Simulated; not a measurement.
## Run report: Li2TiP2O8, single-point calculation

System: Li2TiP2O8 (Cm, 13 atoms in the cell).
Method: DFT, PBE, dispersion d3bj, plane waves, PAW, Ueff = 4 eV on Ti d, no spin polarisation.

The structure derives from a Materials Project entry.

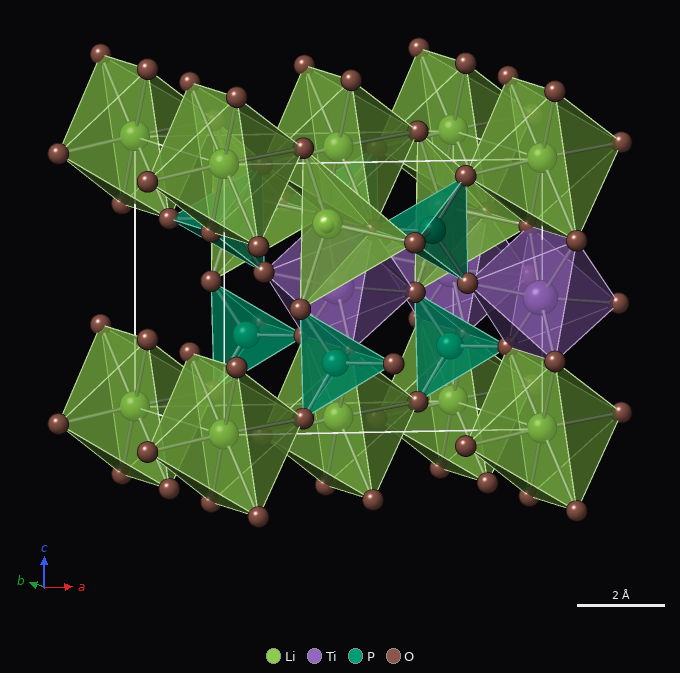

*The structure as given in the input (polyhedral view of the cell 2 times as large as that of the calculation, set on its symmetry axes, seen slightly off an axis; polyhedra are completed across the faces of the cell).*

### Input
```yaml
crystal:
  lattice:
    - [4.0037338042, -2.665282743, -0.0540322143]
    - [4.0037338042, 2.665282743, -0.0540322143]
    - [-0.1308628571, 0.0, 6.3194813894]
  atoms:
    - { symbol: Li, position: [-0.0016892137, -0.0016892137, 0.0043039278] }
    - { symbol: Li, position: [0.3249496124, 0.3249496124, 0.7744584181] }
    - { symbol: Ti, position: [-0.0062393023, -0.0062393023, 0.4864180873] }
    - { symbol: P, position: [0.6541920946, 0.6541920946, 0.7440124269] }
    - { symbol: P, position: [0.3496154364, 0.3496154364, 0.2599904473] }
    - { symbol: O, position: [0.2486112599, 0.2486112599, 0.0555596494] }
    - { symbol: O, position: [0.2394452815, 0.2394452815, 0.4603895999] }
    - { symbol: O, position: [0.2990932324, 0.7681383082, 0.7239454645] }
    - { symbol: O, position: [0.7681383082, 0.2990932324, 0.7239454645] }
    - { symbol: O, position: [0.2288879389, 0.7033472203, 0.2780884907] }
    - { symbol: O, position: [0.7033472203, 0.2288879389, 0.2780884907] }
    - { symbol: O, position: [0.7651462996, 0.7651462996, 0.5452811998] }
    - { symbol: O, position: [0.7594979847, 0.7594979847, 0.9426068941] }
basis:
  ecutwfc: 420
  ecutrho_ratio: 6
kpoints:
  mp_grid: { grid: [6, 6, 4] }
hamiltonian:
  xc: pbe
  dispersion: d3bj
  hubbard: { sites: [{ species: Ti, l: d, u_eff: 4.0 }] }
scf:
  occupations: { method: gaussian, width: 0.02 }
output:
  forces: true
  eigenvalues: true
  stress: true
```

Run as:
```bash
dft run input.yaml --threads 2 --pin off --max-ram 5120MiB --backend cpu --events-out ev --progress --plain --runs-dir out
```

### Log
```
Li: projections on atomic orbitals take those of the free atom 1s2 2s1, of charge +0.00 (hamiltonian.pseudopotentials.projection_atoms); the dataset's partial waves leave at most 8.9e-11 of an orbital's norm unspanned inside its sphere
Ti: projections on atomic orbitals take those of the free atom [Ne] 3s2 3p6 3d2 4s2, of charge +0.00 (hamiltonian.pseudopotentials.projection_atoms); the dataset's partial waves leave at most 4.1e-7 of an orbital's norm unspanned inside its sphere
P: projections on atomic orbitals take those of the free atom [Ne] 3s2 3p3, of charge +0.00 (hamiltonian.pseudopotentials.projection_atoms); the dataset's partial waves leave at most 1.0e-7 of an orbital's norm unspanned inside its sphere
O: projections on atomic orbitals take those of the free atom [He] 2s2 2p4, of charge +0.00 (hamiltonian.pseudopotentials.projection_atoms); the dataset's partial waves leave at most 1.9e-8 of an orbital's norm unspanned inside its sphere
Engine: dft, x86_64-unknown-linux-gnu
Pseudopotentials: kind: paw
Pseudopotential: Li, paw, valence charge 3, recommended cutoff 420 eV (normal), Li.paw
Pseudopotential: Ti, paw, valence charge 12, recommended cutoff 420 eV (normal), Ti.paw
Pseudopotential: P, paw, valence charge 5, recommended cutoff 420 eV (normal), P.paw
Pseudopotential: O, paw, valence charge 6, recommended cutoff 420 eV (normal), O.paw
Functional definition: PBE
  parameter kappa = 0.804
  parameter beta = 0.06672455060314922
  exchange = pbe_x(kappa = kappa, mu = beta*pi^2/3)
  correlation = pbe_c(beta = beta)
Crystal: 13 atoms, lattice volume = 134.834 Å³
Basis set: ecut = 420 eV, 2605 PW (Γ), exchange–correlation on 80×80×108 points (8 copies of the dense FFT grid, shifted against one another)
Bands: 51, of which v1, the nominal top of the filled ones, is band 38 counted from 1 (37 counted from 0)
Symmetry: 2 space group operations
Space group: Cm (ITA 8), of the structure as read, at distance tolerance 5.1e-5 Å
k-points: 47 of 144 (time reversal used)
Non-local potential: Li, projectors of the file, l = 0: 3, l = 1: 2, l = 2: 1
Non-local potential: Ti, projectors of the file, l = 0: 3, l = 1: 2, l = 2: 3, l = 3: 1
Non-local potential: P, projectors of the file, l = 0: 2, l = 1: 2, l = 2: 2
Non-local potential: O, projectors of the file, l = 0: 2, l = 1: 2, l = 2: 1
PAW form: soft (Blöchl's): semilocal exchange-correlation on the pseudo side does not see the compensation charge
PAW one-centre angular grid: Li, 110 points (default); XC on 64 Gauss nodes
PAW one-centre angular grid: Ti, 590 points (default); XC on 64 Gauss nodes
PAW one-centre angular grid: P, 110 points (default); XC on 64 Gauss nodes
PAW one-centre angular grid: O, 110 points (default); XC on 64 Gauss nodes
Initial density: superposition of atomic densities (chi_scale 0.1, normalization cell, long waves of neutral atoms under a Hubbard term (reshape's long-wave potential 0.14 eV rms, cloud 2.26 Å wide))
Initial wavefunctions: pseudopotential atomic-orbital guess
Functional: x = pbe(κ = 0.804, μ = 0.2195149727645171), c = pbe(β = 0.06672455060314922)
SCF iter   1: F=—  HF=-8975.139144 eV  |F-HF|=—  |Δ(HF+E_count)|=         —  Δρ=1.07e-1  dr2=1.60e1  ethr=3.10e-3  ⟨swp⟩=7.6  Hψ=11154  notcnv=0  defer=35
preconditioner: auto → Resta (q_TF=auto, 2.480 Å⁻¹)  ε∞=4.1  [insulator: Δε(μ)=2.398 eV  Ē_g=14.640 eV  σ=0.020 eV  W_gap=1.00  n_scr=32 (ndim 8)  ℏωp=25.6 eV  f_vac=0.008  D(μ)=0.00/eV (n_scr^D=0)  ε∞_Penn≈4.1]
SCF iter   2: F=—  HF=-8971.097160 eV  |F-HF|=—  |Δ(HF+E_count)|=    4.04e0  Δρ=4.20e-2  dr2=1.71e0  ethr=3.10e-3  ⟨swp⟩=3.0  Hψ=4691  notcnv=0  defer=372
SCF iter   3: F=—  HF=-8970.973950 eV  |F-HF|=—  |Δ(HF+E_count)|=   1.23e-1  Δρ=2.13e-2  dr2=5.65e-1  ethr=2.25e-3  ⟨swp⟩=3.4  Hψ=3438  notcnv=0  defer=372
SCF iter   4: F=—  HF=-8970.952797 eV  |F-HF|=—  |Δ(HF+E_count)|=   2.12e-2  Δρ=1.02e-2  dr2=1.31e-1  ethr=7.43e-4  ⟨swp⟩=3.0  Hψ=4202  notcnv=0  defer=372
SCF iter   5: F=—  HF=-8970.950177 eV  |F-HF|=—  |Δ(HF+E_count)|=   2.62e-3  Δρ=2.99e-3  dr2=1.21e-2  ethr=1.73e-4  ⟨swp⟩=3.6  Hψ=4691  notcnv=0  defer=372
SCF iter   6: F=—  HF=-8970.952657 eV  |F-HF|=—  |Δ(HF+E_count)|=   2.48e-3  Δρ=1.41e-3  dr2=2.79e-3  ethr=1.60e-5  ⟨swp⟩=2.7  Hψ=3452  notcnv=0  defer=372
SCF iter   7: F=—  HF=-8970.954343 eV  |F-HF|=—  |Δ(HF+E_count)|=   1.69e-3  Δρ=4.38e-4  dr2=3.18e-4  ethr=3.67e-6  ⟨swp⟩=2.0  Hψ=3295  notcnv=0  defer=372
SCF iter   8: F=—  HF=-8970.954572 eV  |F-HF|=—  |Δ(HF+E_count)|=   2.29e-4  Δρ=2.39e-4  dr2=6.67e-5  ethr=4.18e-7  ⟨swp⟩=2.0  Hψ=3553  notcnv=0  defer=372
SCF iter   9: F=—  HF=-8970.954579 eV  |F-HF|=—  |Δ(HF+E_count)|=   7.65e-6  Δρ=7.46e-5  dr2=7.70e-6  ethr=8.77e-8  ⟨swp⟩=2.0  Hψ=3371  notcnv=0  defer=372
SCF iter  10: F=—  HF=-8970.954585 eV  |F-HF|=—  |Δ(HF+E_count)|=   5.48e-6  Δρ=1.88e-5  dr2=5.52e-7  ethr=1.01e-8  ⟨swp⟩=2.5  Hψ=3798  notcnv=0  defer=372
SCF iter  11: F=—  HF=-8970.954585 eV  |F-HF|=—  |Δ(HF+E_count)|=   5.32e-7  Δρ=1.44e-5  dr2=2.47e-7  ethr=1.32e-10  ⟨swp⟩=18.1  Hψ=16000  notcnv=0
SCF iter  12: F=-8970.954585 eV  HF=-8970.954585 eV  |F-HF|=1.13e-8  |Δ(HF+E_count)|=   3.37e-8  Δρ=4.16e-6  dr2=1.87e-8  ethr=1.32e-10  ⟨swp⟩=4.0  Hψ=9408  notcnv=0
SCF 1 converged in 12 iterations: F = -8970.954585 eV  dr2 = 1.87e-8
  greatest PAW one-centre occupation: 1.000 electrons in one spin orbital (limit 2), on the Li atom at site 1 (counted from 0), in its partial waves of l = 0
```

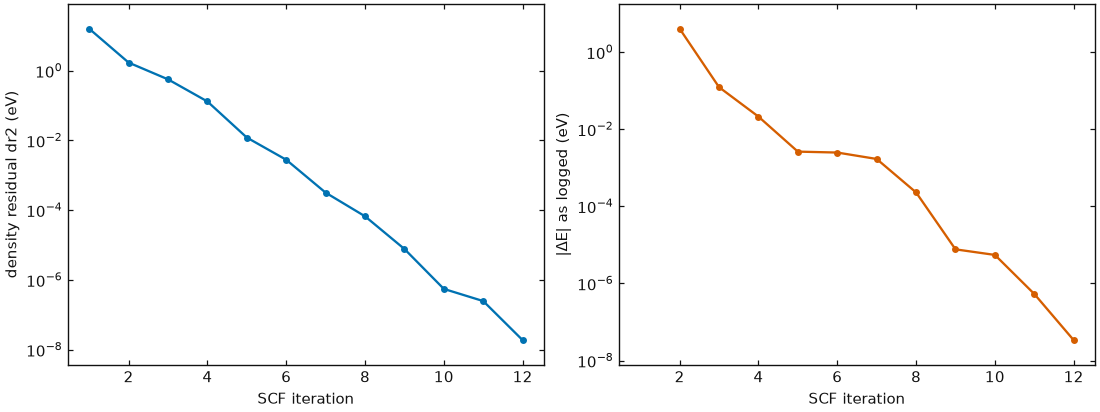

*Convergence of the self-consistent field: density residual dr2 and size of the energy change against the SCF iteration.*

The residual falls at every step.

```
SCF converged after 12 iterations
Free energy (F): -8970.954585 eV
Harris-Foulkes:  -8970.954585 eV  (|F-HF|=1.13e-8)
Internal energy: -8970.954585 eV  (E = F + TS)
E sigma→0 (E₀):  -8970.954585 eV
Fermi energy:    6.638976 eV
--- Per-component energies (eV) ---
  E_band       = -557.333494
  E_kinetic    = 1891.904550
  E_local      = -4809.364909  (includes V_loc(G=0)·N_el)
  E_nonlocal   = 379.545432
  E_hartree    = 1754.539938
  E_xc         = -841.001075
  E_vxc        = -1035.842126  (∫ρ·V_xc dr)
  E_hubbard    = 3.131869  (on-site DFT+U / exact-exchange correction)
  E_vhub       = 2.219661  (the Hubbard potential's part of the band-sum identity)
  E_paw        = -3492.180129  (= ΣΔE_a)
  E_vpaw       = -494.878740  (= ΣTr[D̂ρ^β])
  E_aug_tail   = 0.004252  (compensation charges beyond the density's cutoff)
  E_ewald      = -3855.062741
  E_disp       = -2.471772  (pairwise vdW)
  E_smearing   = -0.000000  (= −TS)
  E_closure    = -0.000000  (closes the sum)
  Σ components = -8970.954585   (vs F -8970.954585, Δ=0.00e0)
--- Forces (eV/Å), atoms counted from 1 ---
  atom   1  Li     0.00025326    -0.00000000    -0.00154356
  atom   2  Li    -0.00354841     0.00000000     0.01450611
  atom   3  Ti    -0.00697376    -0.00000000     0.01211077
  atom   4  P     -0.01048789    -0.00000000    -0.01214520
  atom   5  P     -0.01445151     0.00000000     0.01260444
  atom   6  O      0.00614987     0.00000000    -0.01553401
  atom   7  O      0.01438195    -0.00000000    -0.00709478
  atom   8  O      0.01185987    -0.00468134     0.00734437
  atom   9  O      0.01185987     0.00468134     0.00734437
  atom  10  O     -0.00239950    -0.00701540    -0.00907411
  atom  11  O     -0.00239950     0.00701540    -0.00907411
  atom  12  O     -0.00489064     0.00000000    -0.00305245
  atom  13  O      0.00065714    -0.00000000     0.00361237
  max |Σ_I F_I| component: 1.08e-5 eV/Å
--- Stress (GPa, compression-positive) ---
       -0.036268      -0.000000      -0.015020
       -0.000000       0.077783      -0.000000
       -0.015031      -0.000000       0.056517
  P = ⅓ Tr σ = 0.0327 GPa (0.327 kbar)
--- Band table (eV; the first three rows and the last of 47) ---
  k-point 0: bands = ["-53.1425", "-38.1098", "-37.5019", "-29.3866", "-29.3246", "-29.2660", "-15.4607", "-14.9274", "-12.9267", "-12.7472", "-12.6669", "-12.6303", "-12.4418", "-12.0067", "-3.3319", "-2.5494", "-1.0301", "-0.8977", "-0.6968", "0.0411", "0.2249", "0.5846", "1.0947", "1.5806", "1.6966", "1.8745", "2.4533", "2.8505", "2.8633", "3.5242", "3.6294", "3.6927", "3.7834", "3.8734", "4.5558", "4.6193", "4.8253", "5.3515", "7.9395", "8.1938", "8.2720", "9.8466", "10.1588", "11.4583", "13.6673", "14.1676", "14.6206", "15.0275", "15.0612", "15.5400", "15.6480"]
  k-point 1: bands = ["-53.1425", "-38.1098", "-37.5023", "-29.3865", "-29.3246", "-29.2660", "-15.4250", "-14.9814", "-12.9046", "-12.7523", "-12.6616", "-12.6310", "-12.4093", "-12.0412", "-3.2812", "-2.5987", "-0.9752", "-0.8750", "-0.7119", "-0.0681", "-0.0526", "0.8057", "1.0632", "1.5014", "1.9197", "2.0184", "2.5497", "2.9196", "2.9612", "3.2660", "3.4971", "3.6840", "3.8224", "3.8817", "4.5524", "4.5693", "4.7139", "5.3236", "7.9543", "8.1916", "8.2816", "9.8523", "10.1338", "11.8446", "13.6768", "13.9254", "14.7945", "14.8146", "15.2421", "15.5821", "15.7640"]
  k-point 2: bands = ["-53.1425", "-38.1097", "-37.5026", "-29.3865", "-29.3246", "-29.2660", "-15.3791", "-15.0450", "-12.8846", "-12.7568", "-12.6568", "-12.6305", "-12.3674", "-12.0848", "-3.2216", "-2.6566", "-0.9071", "-0.8365", "-0.7372", "-0.2336", "-0.1869", "0.9150", "1.0334", "1.4654", "2.0777", "2.4286", "2.6625", "2.7308", "3.0198", "3.0753", "3.3828", "3.5584", "3.8418", "4.0648", "4.4448", "4.5261", "4.6203", "5.2996", "7.9675", "8.1893", "8.2906", "9.8542", "10.1103", "12.6761", "12.8891", "14.2163", "14.4362", "15.1103", "15.2773", "15.4251", "15.6214"]
  k-point 46: bands = ["-53.1424", "-38.1092", "-37.5026", "-29.3860", "-29.3281", "-29.2668", "-15.0934", "-14.9997", "-13.0171", "-12.9099", "-12.7806", "-12.6945", "-12.4654", "-12.0878", "-3.0460", "-2.3980", "-1.3155", "-0.3394", "-0.0568", "0.1541", "0.4151", "0.4382", "1.2606", "1.5346", "1.7840", "1.8918", "2.1789", "2.3410", "2.6758", "3.0774", "3.3433", "3.5027", "3.5879", "4.1289", "4.2561", "4.8532", "4.8786", "5.2984", "7.8991", "7.9481", "8.4341", "9.9766", "10.1415", "13.7064", "13.7427", "14.2556", "14.5916", "14.7497", "14.8290", "14.9296", "15.2421"]
Occupation matrices written to [file]
```

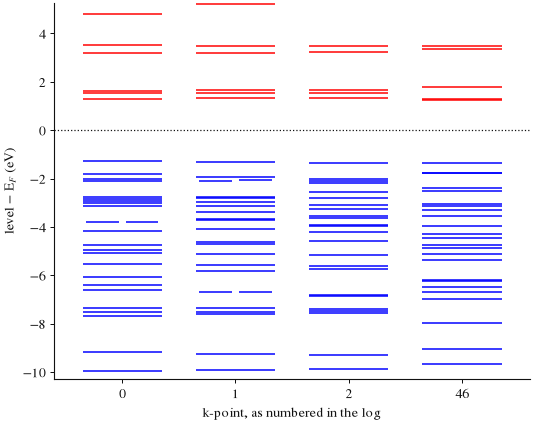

*Kohn–Sham levels near the Fermi level (dotted) at the few k-points that the log prints; levels within 0.02 eV of each other stand side by side.*

Among these points the highest filled and lowest empty levels are 2.55 eV apart; the gap on the full mesh, 2.46 eV, has an edge at a point that isn't printed.

### Summary

| quantity | value |
| --- | --- |
| outcome | converged |
| space group (tolerance 0.01 Å) | Cm (8) |
| electrons treated | 76 |
| free energy | −8970.9546 eV |
| Fermi energy | 6.639 eV |
| gap on the k-point mesh | 2.46 eV |
| pressure | 0.03 GPa |
| largest force (length of the vector) | 0.019 eV/Å |
| hardware | 2 threads of Intel Xeon (Sapphire Rapids), 16 GiB of memory available, shared host |
| wall time | 20 s (CPU time 40 s) |
| peak memory | 0.8 GiB |

### Remarks

Settings chosen away from the usual ones: basis.ecutrho_ratio set to 6.
